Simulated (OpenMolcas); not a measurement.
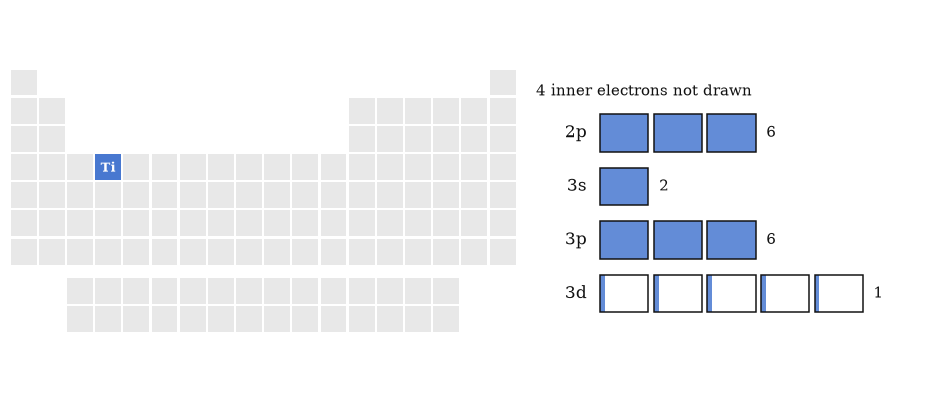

Fig. 1: Left, the place of titanium in the periodic table; right, the outer shells of the leading configuration of the lowest level: a box for each of the 2l + 1 orbitals, shaded by the share of the shell that is filled, with the electron count at the right.

Multiconfigurational calculation, with input and output: Ti³⁺

- system: Ti³⁺, among 8 point charges of −1 e at 2.09 Å, cube (Oh), whose field is part of the energies.
- method: state-averaged CASSCF, active space 1 electron in the shell 3d, basis ANO-RCC-VDZP, DKH2 scalar Hamiltonian, spin-orbit coupling by RASSI with atomic mean-field integrals (OpenMolcas)

**Input**
```
&GATEWAY
Coord
1

Ti 0.0 0.0 0.0
Basis=ANO-RCC-VDZP
Group=XYZ
NoMove
AngMom=0.0 0.0 0.0
AMFI
XField
4 Angstrom 0
1.206662 1.206662 1.206662 -1.000000
1.206662 1.206662 -1.206662 -1.000000
1.206662 -1.206662 1.206662 -1.000000
1.206662 -1.206662 -1.206662 -1.000000
&SEWARD
&RASSCF
FileOrb=start.orb
Symmetry=1
Spin=2
nActEl=1 0 0
Inactive=3 6
Ras2=5 0
CIRoot=5 5 1
SDav=5
CIMx=300
Iter=120 100
PrWF=0.3
OrbListing=Nothing
MaxOrb=0
>>> COPY $Project.JobIph JOB001
&RASSI
NrOfJobIphs=1 5
1 2 3 4 5
IphNames
JOB001
EJob
SpinOrbit
DIPRint=1.0
SOCoupling=1000.0
Subsets=2
Property=9
'ANGMOM' 1 'ANGMOM' 2 'ANGMOM' 3 'MLTPL  1' 1 'MLTPL  1' 2 'MLTPL  1' 3
'AMFI' 1 'AMFI' 2 'AMFI' 3
SOProperty=3
'ANGMOM' 1 'ANGMOM' 2 'ANGMOM' 3
```

The file start.orb holds starting orbitals from an earlier step. A driver script formed the levels outside the program, from RASSI's spin-orbit matrix and the active-space energies, averaged over the components of each term or state.

**Output (extracts)**
```
--- SEWARD ---
Basis set label: TI.ANO-RCC...5S4P2D1F.

      Electronic valence basis set:
      ------------------
      Associated Effective Charge  22.000000 au
      Associated Actual Charge     22.000000 au
      Nuclear Model: Point charge

      Shell  nPrim  nBasis  Cartesian Spherical Contaminant
         s      21       5        X
         p      15       4        X
         d      10       2                 X
         f       6       1                 X
                  Relativistic Douglas-Kroll-Hess integrals:
                    - DKH order of Hamiltonian: 2
                    - DKH order of Properties : 0
                  Atomic mean-field integrals
--- RASSCF ---
Wave function specifications:
      -----------------------------

      Number of closed shell electrons          18
      Number of electrons in active shells       1
      Max number of holes in RAS1 space          0
      Max nr of electrons in RAS3 space          0
      Number of inactive orbitals                9
      Number of active orbitals                  5
      Number of secondary orbitals              20
      Spin quantum number                      0.5
      State symmetry                             1
Orbital specifications:
      -----------------------

      Symmetry species                           1   2
                                                ag  au
      Frozen orbitals                            0   0
      Inactive orbitals                          3   6
      Active orbitals                            5   0
      RAS1 orbitals                              0   0
      RAS2 orbitals                              5   0
      RAS3 orbitals                              0   0
      Secondary orbitals                         7  13
      Deleted orbitals                           0   0
      Number of basis functions                 15  19
      Number of CSFs                             5
      Number of root(s) required                 5
      Iter CI   SX   CI       RASSCF       Energy    max ROT     max BLB   max BLB  Level Ln srch  Step   QN
          iter iter root      energy       change     param      element    value   shift minimum  type update
 Nr of preliminary CI iterations:   1
        1   1    5    0  -857.07905274    0.00E+00  -1.95E-01*   4  10 2 -2.33E-01*  0.35   0.00    SX    NO
        2   1    5    0  -857.15605442   -7.70E-02*  2.00E-02    5  11 2  5.28E-02*  0.46   0.00    SX    NO
        3   1    4    0  -857.15785956   -1.81E-03*  8.00E-03    5  11 2  5.96E-03*  0.46   0.00    SX    NO
        4   1    4    0  -857.15796526   -1.06E-04* -1.96E-03    6  12 2  2.19E-03*  0.46   0.00    SX    NO
        5   1    4    0  -857.15797273   -7.47E-06*  8.05E-04    6  12 2  5.22E-04*  0.46   1.37    QN   YES
        6   1    3    0  -857.15797332   -5.91E-07* -1.36E-05    6   9 2 -2.16E-05   0.46   1.00    QN   YES
        7   1    3    0  -857.15797332   -4.92E-10   3.85E-06    6   9 2 -5.54E-06   0.46   1.32    QN   YES
      Convergence after  7 iterations
        8   1    3    0  -857.15797332   -3.55E-11   3.85E-06    4   7 2 -1.31E-07   0.46   1.32    QN   YES
      Natural orbitals and occupation numbers for root  1
      sym 1:  -0.000000  -0.000000   0.000000   0.000000   1.000000
      Natural orbitals and occupation numbers for root  2
      sym 1:   0.000000  -0.000000   1.000000   0.000000   0.000000
      Natural orbitals and occupation numbers for root  3
      sym 1:   1.000000   0.000000   0.000000   0.000000  -0.000000
::    RASSCF root number  1 Total energy:   -857.16563848
::    RASSCF root number  2 Total energy:   -857.16563848
::    RASSCF root number  3 Total energy:   -857.15286321
::    RASSCF root number  4 Total energy:   -857.15286321
::    RASSCF root number  5 Total energy:   -857.15286321
--- RASSI ---
SPIN-FREE ENERGIES:
  (Shifted by EMIN (a.u.) =       -857.1656384814)

 SF State       Relative EMIN(au)   Rel lowest level(eV)    D:o, cm**(-1)      L_eff

     1             0.0000000000        0.0000000000              0.0000         2.0
     2             0.0000000000        0.0000000000              0.0000         2.0
     3             0.0127752712        0.3476328392           2803.8479         2.0
     4             0.0127752712        0.3476328392           2803.8479         2.0
     5             0.0127752712        0.3476328392           2803.8479         2.0
     Dipole printing threshold changed to   1.00000000E+00
Eigenvalues of complex Hamiltonian:
   -----------------------------------
  (Shifted by EMIN (a.u.) =       -857.1656384814)

 SO State       Relative EMIN(au)   Rel lowest level(eV)    D:o, cm**(-1)     J-value

     1            -0.0000567057        0.0000000000              0.0000         1.7
     2            -0.0000567057        0.0000000000              0.0000         1.8
     3            -0.0000567057        0.0000000000              0.0000         1.7
     4            -0.0000567057        0.0000000000              0.0000         1.2
     5             0.0124818455        0.3411913600           2751.8939         1.3
     6             0.0124818455        0.3411913600           2751.8939         1.8
     7             0.0124818455        0.3411913600           2751.8939         1.3
     8             0.0124818455        0.3411913600           2751.8939         1.8
     9             0.0134755339        0.3682309989           2969.9833         2.0
    10             0.0134755339        0.3682309989           2969.9833         2.0
Weights of the five most important spin-orbit-free states for each spin-orbit state.

 SO State  Total energy (au)           Spin-free states, spin, and weights
 -------------------------------------------------------------------------------------------------------
    1        -0.000057       2 0.5  0.8737    1 0.5  0.1218    3 0.5  0.0025    5 0.5  0.0018    4 0.5  0.0003
    2        -0.000057       2 0.5  0.5017    1 0.5  0.4938    4 0.5  0.0024    5 0.5  0.0016    3 0.5  0.0005
    3        -0.000057       1 0.5  0.7050    2 0.5  0.2905    4 0.5  0.0028    3 0.5  0.0011    5 0.5  0.0006
    4        -0.000057       1 0.5  0.6703    2 0.5  0.3251    5 0.5  0.0020    3 0.5  0.0020    4 0.5  0.0005
    5         0.012482       5 0.5  0.4990    3 0.5  0.4964    2 0.5  0.0029    1 0.5  0.0017    4 0.5  0.0000
    6         0.012482       4 0.5  0.6637    3 0.5  0.1663    5 0.5  0.1656    1 0.5  0.0029    2 0.5  0.0017
    7         0.012482       5 0.5  0.4981    3 0.5  0.4973    2 0.5  0.0029    1 0.5  0.0017    4 0.5  0.0000
    8         0.012482       4 0.5  0.6636    3 0.5  0.1673    5 0.5  0.1646    1 0.5  0.0029    2 0.5  0.0017
    9         0.013476       5 0.5  0.3333    3 0.5  0.3333    4 0.5  0.3333    2 0.5  0.0000    1 0.5  0.0000
   10         0.013476       3 0.5  0.3333    4 0.5  0.3333    5 0.5  0.3333    1 0.5  0.0000    2 0.5  0.0000
 -------------------------------------------------------------------------------------------------------
```

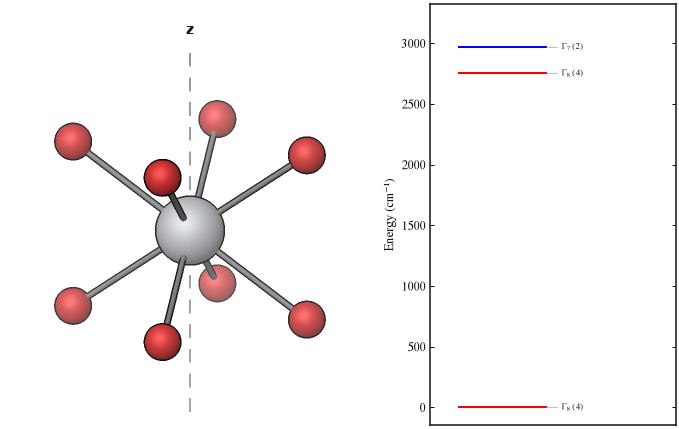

Fig. 2: Ti³⁺ (3d) among 8 point charges of −1 e at 2.09 Å, arranged as: cube (Oh), with its levels. Labels give the representation in O, Td, D4 or D3 as the site allows (double group for half-integer spin) where it could be assigned and, in brackets, the degeneracy; spin-free states, where drawn, share the zero of the spin-orbit levels. The ground level is Γ₈, 4-fold degenerate, 100 % from states of spin multiplicity 2. The next level lies at 2,750 cm⁻¹ (Γ₈).

**Summary**

- outcome: converged
- energy of the lowest spin-free term: −857.16564 hartree
- energy of the lowest spin-orbit level: −857.16570 hartree
- largest spread among components of a term: 0.0 cm⁻¹
- hardware: 1 CPU thread, shared host
- wall time: 1.4 s

**Remarks**

Limits: orbital doublet at a regular site, Jahn-Teller distortion not allowed for; point charges lack covalency, field too small at true ligand charges.
